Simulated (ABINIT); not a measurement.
**Run report: KF, dielectric calculation (part 1 of 2)**

The run: dielectric calculation of KF (Fm-3m, 2 atoms in the cell). Method and program: Kohn-Sham DFT of a periodic cell, LDA, PseudoDojo NC SR LDA v0.4.1 standard, no spin polarisation (ABINIT 10.8.3).

The structure derives from an entry of the Crystallography Open Database.

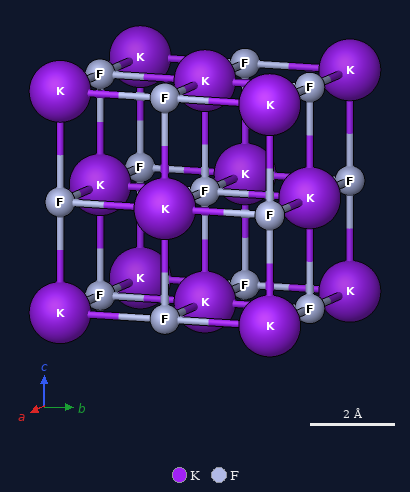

*The input geometry (ball-and-stick view of the cell 4 times as large as that of the calculation, set on its symmetry axes, seen slightly off an axis).*

Near neighbours in the crystal (not all of them lie inside the picture): K has 6 F at 2.67 Å; F has 6 K at 2.67 Å.

## The input
```
ndtset 3

pp_dirpath "./"
pseudos "K.upf, F.upf"

acell 3*1.0
rprim
     0.0000000000     5.0490647461     5.0490647461
     5.0490647461     0.0000000000     5.0490647461
     5.0490647461     5.0490647461     0.0000000000
ntypat 2
znucl 19 9
natom 2
typat 1 2
xred
            0.0            0.0            0.0
            1/2            1/2            1/2

ecut 35.0

ngkpt 4 4 4
nshiftk 4
shiftk
     0.5000000000     0.5000000000     0.5000000000
     0.5000000000     0.0000000000     0.0000000000
     0.0000000000     0.5000000000     0.0000000000
     0.0000000000     0.0000000000     0.5000000000

ixc 7

nband 8
occopt 1

nstep 80
diemac 6.0

prteig 0
prtebands 0
prtwf 0
prtden 0
prtpot 0

kptopt1 1
tolvrs1 1.0e-15
prtwf1 1

iscf2 -3
rfelfd2 2
rfdir2 1 1 1
getwfk2 1
kptopt2 2
nqpt2 1
qpt2 0.0 0.0 0.0
tolwfr2 1.0e-18
prtwf2 1

rfelfd3 3
rfdir3 1 1 1
getwfk3 1
getddk3 2
kptopt3 2
nqpt3 1
qpt3 0.0 0.0 0.0
tolvrs3 1.0e-8
```

## File mrgddb.in
```
merged_DDB
KF
2
runo_DS1_DDB
runo_DS3_DDB
```

## File anaddb.abi
```
ddb_filepath "merged_DDB"
output_file "anaddb.abo"
outdata_prefix "ana"
asr 1
chneut 1
dipdip 1
dieflag 2
enunit 0
```

Launch command:
```bash
abinit run.abi > log 2>&1
mrgddb < mrgddb.in > mrgddb.log 2>&1
anaddb anaddb.abi > anaddb.log 2>&1
```

## Output
```
.Version 10.8.3 of ABINIT
 DATASET    1 : space group Fm -3 m (#225); Bravais cF (face-center cubic)
================================================================================
 Values of the parameters that define the memory need for DATASET  1.
     intxc =       0    ionmov =       0      iscf =       7    lmnmax =       6
     lnmax =       6     mgfft =      40  mpssoang =       3    mqgrid =    3001
     natom =       2  nloc_mem =       1    nspden =       1   nspinor =       1
    nsppol =       1      nsym =      48    n1xccc =    2501    ntypat =       2
    occopt =       1   xclevel =       1
       mpw =        2571          nfft =       64000          nkpt =          10
================================================================================
================================================================================

 DATASET    2 : space group Fm -3 m (#225); Bravais cF (face-center cubic)
================================================================================
 Values of the parameters that define the memory need for DATASET  2 (RF).
     intxc =       0      iscf =      -3    lmnmax =       6     lnmax =       6
     mgfft =      40  mpssoang =       3    mqgrid =    3001     natom =       2
  nloc_mem =       1    nspden =       1   nspinor =       1    nsppol =       1
      nsym =      48    n1xccc =    2501    ntypat =       2    occopt =       1
   xclevel =       1
      nfft =       64000          nkpt =         128
================================================================================
================================================================================

 DATASET    3 : space group Fm -3 m (#225); Bravais cF (face-center cubic)
================================================================================
 Values of the parameters that define the memory need for DATASET  3 (RF).
     intxc =       0      iscf =       7    lmnmax =       6     lnmax =       6
     mgfft =      40  mpssoang =       3    mqgrid =    3001     natom =       2
  nloc_mem =       1    nspden =       1   nspinor =       1    nsppol =       1
      nsym =      48    n1xccc =    2501    ntypat =       2    occopt =       1
   xclevel =       1
      nfft =       64000          nkpt =         128
================================================================================
================================================================================

--------------------------------------------------------------------------------
------------- Echo of variables that govern the present computation ------------
--------------------------------------------------------------------------------
 -outvars: echo values of preprocessed input variables --------
            acell      1.0000000000E+00  1.0000000000E+00  1.0000000000E+00 Bohr
              amu      3.90983000E+01  1.89984032E+01
           diemac      6.00000000E+00
             ecut      3.50000000E+01 Hartree
           getddk1          0
           getddk2          0
           getddk3          2
           getwfk1          0
           getwfk2          1
           getwfk3          1
             iscf1          7
             iscf2         -3
             iscf3          7
              ixc           7
           jdtset        1    2    3
                       outvar_i_n : Printing only first  50 k-points.
           kptopt1          1
           kptopt2          2
           kptopt3          2
         kptrlatt        4   -4    4     -4    4    4     -4   -4    4
          kptrlen      4.03925180E+01
            natom           2
            nband1          8
            nband2          8
            nband3          8
           ndtset           3
            ngfft          40      40      40
             nkpt1         10
             nkpt2        128
             nkpt3        128
             nqpt1          0
             nqpt2          1
             nqpt3          1
            nstep          80
             nsym          48
           ntypat           2
        optdriver1          0
        optdriver2          1
        optdriver3          1
           prtden           0
        prtebands           0
           prteig           0
            prtwf1          1
            prtwf2          1
            prtwf3          0
           rfelfd1          0
           rfelfd2          2
           rfelfd3          3
            rprim      0.0000000000E+00  5.0490647461E+00  5.0490647461E+00
                       5.0490647461E+00  0.0000000000E+00  5.0490647461E+00
                       5.0490647461E+00  5.0490647461E+00  0.0000000000E+00
           shiftk      5.00000000E-01  5.00000000E-01  5.00000000E-01
          spgroup         225
           tolvrs1     1.00000000E-15
           tolvrs2     0.00000000E+00
           tolvrs3     1.00000000E-08
           tolwfr1     0.00000000E+00
           tolwfr2     1.00000000E-18
           tolwfr3     0.00000000E+00
            typat      1  2
                       outvars : Printing only first  50 k-points.
           xangst      0.0000000000E+00  0.0000000000E+00  0.0000000000E+00
                       2.6718499982E+00  2.6718499982E+00  2.6718499982E+00
            xcart      0.0000000000E+00  0.0000000000E+00  0.0000000000E+00
                       5.0490647461E+00  5.0490647461E+00  5.0490647461E+00
             xred      0.0000000000E+00  0.0000000000E+00  0.0000000000E+00
                       5.0000000000E-01  5.0000000000E-01  5.0000000000E-01
            znucl       19.00000    9.00000

================================================================================

 chkinp: Checking input parameters for consistency, jdtset=   1.

 chkinp: Checking input parameters for consistency, jdtset=   2.

 chkinp: Checking input parameters for consistency, jdtset=   3.

================================================================================
== DATASET  1 ==================================================================

--- !DatasetInfo
iteration_state: {dtset: 1, }
dimensions: {natom: 2, nkpt: 10, mband: 8, nsppol: 1, nspinor: 1, nspden: 1, mpw: 2571, }
cutoff_energies: {ecut:  35.0, pawecutdg:  -1.0, }
electrons: {nelect:   1.60000000E+01, charge:   0.00000000E+00, occopt:   1.00000000E+00, tsmear:   1.00000000E-02, }
meta: {optdriver: 0, ionmov: 0, optcell: 0, iscf: 7, paral_kgb: 0, }
...

 Exchange-correlation functional for the present dataset will be:
  LDA: Perdew-Wang 92 LSD fit to Ceperley-Alder data - ixc=7
  J.P.Perdew and Y.Wang, PRB 45, 13244 (1992)

 Real(R)+Recip(G) space primitive vectors, cartesian coordinates (Bohr,Bohr^-1):
 R(1)=  0.0000000  5.0490647  5.0490647  G(1)= -0.0990282  0.0990282  0.0990282
 R(2)=  5.0490647  0.0000000  5.0490647  G(2)=  0.0990282 -0.0990282  0.0990282
 R(3)=  5.0490647  5.0490647  0.0000000  G(3)=  0.0990282  0.0990282 -0.0990282
 Unit cell volume ucvol=  2.5743217E+02 bohr^3
 Angles (23,13,12)=  6.00000000E+01  6.00000000E+01  6.00000000E+01 degrees

 getcut: wavevector=  0.0000  0.0000  0.0000  ngfft=  40  40  40
         ecut(hartree)=     35.000   => boxcut(ratio)=   2.10346

--- Pseudopotential description ------------------------------------------------
- pspini: atom type   1  psp file is ./K.upf
  19.00000   9.00000  180309                  znucl, zion, pspdat
12 -1012 2 -1 2170                            pspcod,pspxc,lmax,lloc,mmax
     nproj     2     2     2

- pspini: atom type   2  psp file is ./F.upf
   9.00000   7.00000  201202                  znucl, zion, pspdat
12 -1012 2 -1 824                             pspcod,pspxc,lmax,lloc,mmax
     nproj     2     2     1

   2.10611380E+02                                ecore*ucvol(ha*bohr**3)
--------------------------------------------------------------------------------

================================================================================

--- !BeginCycle
iteration_state: {dtset: 1, }
solver: {iscf: 7, nstep: 80, nline: 4, wfoptalg: 0, }
tolerances: {tolvrs: 1.00E-15, }
...

     iter   Etot(hartree)      deltaE(h)  residm     vres2
 ETOT  1  -54.475125438141    -5.448E+01 3.126E-01 1.258E+02
 ETOT  2  -54.610846795652    -1.357E-01 4.468E-04 7.914E+00
 ETOT  3  -54.610142549997     7.042E-04 5.367E-05 1.724E+01
 ETOT  4  -54.610304477966    -1.619E-04 8.679E-05 1.794E+01
 ETOT  5  -54.613906422501    -3.602E-03 2.882E-05 5.925E-01
 ETOT  6  -54.614008443866    -1.020E-04 3.846E-07 7.406E-02
 ETOT  7  -54.614022169639    -1.373E-05 1.244E-07 1.714E-03
 ETOT  8  -54.614022452334    -2.827E-07 8.906E-10 2.584E-04
 ETOT  9  -54.614022498904    -4.657E-08 2.707E-10 1.086E-06
 ETOT 10  -54.614022499185    -2.812E-10 1.171E-11 1.513E-08
 ETOT 11  -54.614022499186    -6.892E-13 3.659E-14 7.300E-11
 ETOT 12  -54.614022499189    -2.878E-12 6.336E-16 1.172E-11
 ETOT 13  -54.614022499190    -1.322E-12 3.861E-17 1.098E-12
 ETOT 14  -54.614022499190    -1.776E-13 2.082E-18 4.796E-16

 At SCF step   14       vres2   =  4.80E-16 < tolvrs=  1.00E-15 =>converged.

 Cartesian components of stress tensor (hartree/bohr^3)
  sigma(1 1)=  1.57619038E-04  sigma(3 2)=  0.00000000E+00
  sigma(2 2)=  1.57619038E-04  sigma(3 1)=  0.00000000E+00
  sigma(3 3)=  1.57619038E-04  sigma(2 1)=  0.00000000E+00

--- !ResultsGS
iteration_state: {dtset: 1, }
comment   : Summary of ground state results
lattice_vectors:
- [  0.0000000,   5.0490647,   5.0490647, ]
- [  5.0490647,   0.0000000,   5.0490647, ]
- [  5.0490647,   5.0490647,   0.0000000, ]
lattice_lengths: [   7.14046,    7.14046,    7.14046, ]
lattice_angles: [ 60.000,  60.000,  60.000, ] # degrees, (23, 13, 12)
lattice_volume:   2.5743217E+02
convergence: {deltae: -1.776E-13, res2:  4.796E-16, residm:  2.082E-18, diffor: null, }
etotal    :  -5.46140225E+01
entropy   :   0.00000000E+00
fermie    :  -1.32709554E-02
cartesian_stress_tensor: # hartree/bohr^3
- [  1.57619038E-04,   0.00000000E+00,   0.00000000E+00, ]
- [  0.00000000E+00,   1.57619038E-04,   0.00000000E+00, ]
- [  0.00000000E+00,   0.00000000E+00,   1.57619038E-04, ]
pressure_GPa:  -4.6373E+00
xred      :
- [  0.0000E+00,   0.0000E+00,   0.0000E+00,  K]
- [  5.0000E-01,   5.0000E-01,   5.0000E-01,  F]
cartesian_forces: # hartree/bohr
- [ -0.00000000E+00,  -0.00000000E+00,  -0.00000000E+00, ]
- [ -0.00000000E+00,  -0.00000000E+00,  -0.00000000E+00, ]
force_length_stats: {min:   0.00000000E+00, max:   0.00000000E+00, mean:   0.00000000E+00, }
...

 Integrated electronic density in atomic spheres:
 ------------------------------------------------
 Atom  Sphere_radius  Integrated_density
    1        2.00000          6.92918154
    2        2.00000          6.98549998
================================================================================

 ----iterations are completed or convergence reached----

 Mean square residual over all n,k,spin=   78.470E-20; max=  20.819E-19
 reduced coordinates (array xred) for    2 atoms
       0.000000000000      0.000000000000      0.000000000000
       0.500000000000      0.500000000000      0.500000000000
 rms dE/dt=  0.0000E+00; max dE/dt=  0.0000E+00; dE/dt below (all hartree)
    1       0.000000000000      0.000000000000      0.000000000000
    2       0.000000000000      0.000000000000      0.000000000000

 cartesian coordinates (angstrom) at end:
    1      0.00000000000000     0.00000000000000     0.00000000000000
    2      2.67184999819725     2.67184999819725     2.67184999819725

 cartesian forces (hartree/bohr) at end:
    1     -0.00000000000000    -0.00000000000000    -0.00000000000000
    2     -0.00000000000000    -0.00000000000000    -0.00000000000000
 frms,max,avg= 0.0000000E+00 0.0000000E+00   0.000E+00  0.000E+00  0.000E+00 h/b

 cartesian forces (eV/Angstrom) at end:
    1     -0.00000000000000    -0.00000000000000    -0.00000000000000
    2     -0.00000000000000    -0.00000000000000    -0.00000000000000
 frms,max,avg= 0.0000000E+00 0.0000000E+00   0.000E+00  0.000E+00  0.000E+00 e/A
 length scales=  1.000000000000  1.000000000000  1.000000000000 bohr
              =  0.529177210544  0.529177210544  0.529177210544 angstroms
 Fermi (or HOMO) energy (hartree) =  -0.01327   Average Vxc (hartree)=  -0.33877
 Eigenvalues (hartree) for nkpt=  10  k points:
 kpt#   1, nband=  8, wtk=  0.09375, kpt= -0.1250 -0.2500  0.0000 (reduced coord)
  -0.95231   -0.68106   -0.34972   -0.34749   -0.34656   -0.02813   -0.01542   -0.01429
 prteigrs : prtvol=0 or 1, do not print more k-points.

--- !EnergyTerms
iteration_state     : {dtset: 1, }
comment             : Components of total free energy in Hartree
kinetic             :  2.64040472873442E+01
hartree             :  1.40145107427326E+01
xc                  : -1.16602521383384E+01
Ewald energy        : -3.63106065183664E+01
psp_core            :  8.18123785882541E-01
local_psp           : -4.94785614436668E+01
non_local_psp       :  1.59871578522202E+00
total_energy        : -5.46140224991902E+01
total_energy_eV     : -1.48612326067216E+03
band_energy         : -5.51273484977644E+00
...

 Cartesian components of stress tensor (hartree/bohr^3)
  sigma(1 1)=  1.57619038E-04  sigma(3 2)=  0.00000000E+00
  sigma(2 2)=  1.57619038E-04  sigma(3 1)=  0.00000000E+00
  sigma(3 3)=  1.57619038E-04  sigma(2 1)=  0.00000000E+00

-Cartesian components of stress tensor (GPa)         [Pressure= -4.6373E+00 GPa]
- sigma(1 1)=  4.63731220E+00  sigma(3 2)=  0.00000000E+00
- sigma(2 2)=  4.63731220E+00  sigma(3 1)=  0.00000000E+00
- sigma(3 3)=  4.63731220E+00  sigma(2 1)=  0.00000000E+00

================================================================================
== DATASET  2 ==================================================================

--- !DatasetInfo
iteration_state: {dtset: 2, }
dimensions: {natom: 2, nkpt: 128, mband: 8, nsppol: 1, nspinor: 1, nspden: 1, mpw: 2571, }
cutoff_energies: {ecut:  35.0, pawecutdg:  -1.0, }
electrons: {nelect:   1.60000000E+01, charge:   0.00000000E+00, occopt:   1.00000000E+00, tsmear:   1.00000000E-02, }
meta: {optdriver: 1, rfelfd: 2, }
...

 mkfilename : getwfk/=0, take file _WFK from output of DATASET   1.

 Exchange-correlation functional for the present dataset will be:
  LDA: Perdew-Wang 92 LSD fit to Ceperley-Alder data - ixc=7
  J.P.Perdew and Y.Wang, PRB 45, 13244 (1992)

 Real(R)+Recip(G) space primitive vectors, cartesian coordinates (Bohr,Bohr^-1):
 R(1)=  0.0000000  5.0490647  5.0490647  G(1)= -0.0990282  0.0990282  0.0990282
 R(2)=  5.0490647  0.0000000  5.0490647  G(2)=  0.0990282 -0.0990282  0.0990282
 R(3)=  5.0490647  5.0490647  0.0000000  G(3)=  0.0990282  0.0990282 -0.0990282
 Unit cell volume ucvol=  2.5743217E+02 bohr^3
 Angles (23,13,12)=  6.00000000E+01  6.00000000E+01  6.00000000E+01 degrees
 setup1 : take into account q-point for computing boxcut.

 getcut: wavevector=  0.0000  0.0000  0.0000  ngfft=  40  40  40
         ecut(hartree)=     35.000   => boxcut(ratio)=   2.10346
--------------------------------------------------------------------------------

 ==>  initialize data related to q vector <==
```

The ABINIT run behind this (2 atoms in its input) took 4.5 min (wall time) on one thread of Arm Neoverse V2. The host was shared with other jobs, which can slow a run.
